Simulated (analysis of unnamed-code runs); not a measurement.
# Levels of O_Pb in a monolayer of PbO

O on a Pb site (O_Pb) in a single layer of PbO, cut from the Pca2₁ crystal, in a cell of 32 atoms before the defect (PBEsol). Dots mark filled levels, two electrons each.

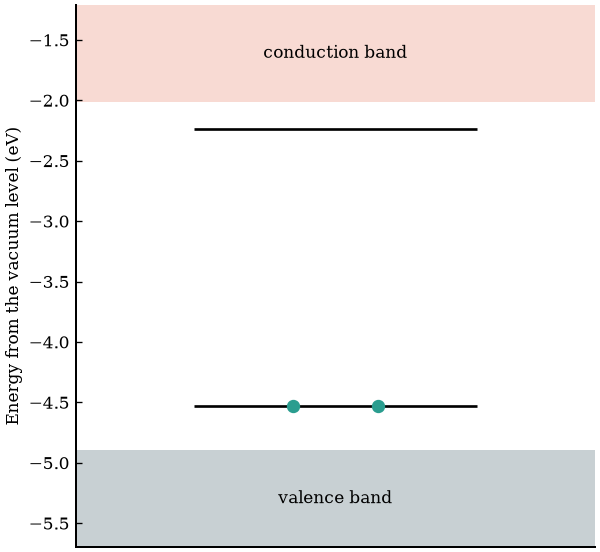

The host's gap runs from 4.90 to 2.01 eV below the vacuum, so it is 2.89 eV wide. Gaps by PBEsol fall short of measured ones as a rule, and spin–orbit coupling, left out here, shifts the band edges too. More than 0.15 eV from its edges the defect has one filled level, 0.37 eV above the valence edge, and one empty one, 2.66 eV above the valence edge. The neutral defect costs 1.51 eV under O-rich and 5.80 eV under Pb-rich conditions. One more level (one empty) lies closer to the band edges and is left out, since in such a cell it can't be told from the host's. The layer was cut from the bulk crystal; whether it can stand alone isn't tested. These are one-particle levels of the neutral defect at the zone centre; they show where charge could go, not at which Fermi level the charge changes.

Unless a measurement is named, the values are calculated.

Measured cost of this study's runs, whether or not they are used above (cutoff 420 eV), all on 4 threads of Arm Neoverse V1, shared host:

| run | level | formula | atoms | charge | k-mesh | wall time |
| --- | --- | --- | --- | --- | --- | --- |
| cell relaxation | PBEsol | PbO | 8 | 0 | 6×6×1 | 3.7 min |
| SCF | PBEsol | PbO | 32 | 0 | 1×1×1 | 6.9 s |
| relaxation of atoms | PBEsol | PbO | 32 | 0 | 1×1×1 | 25 s |
| SCF and bands | PBEsol | PbO | 8 | 0 | 2×2×1 | 57 s |
| relaxation of atoms | PBEsol | Pb15O17 | 32 | 0 | 1×1×1 | 3.7 min |
| relaxation of atoms | PBEsol, spin-polarised | Pb15O17 | 32 | +1 | 1×1×1 | 6.7 min |
| relaxation of atoms | PBEsol, spin-polarised | Pb15O17 | 32 | -1 | 1×1×1 | 10 min |
| SCF and DOS | PBEsol | Pb15O17 | 32 | 0 | 1×1×1 | 32 s |
| SCF | PBEsol, spin-polarised | Pb15O17 | 32 | +1 | 1×1×1 | 1.9 min |
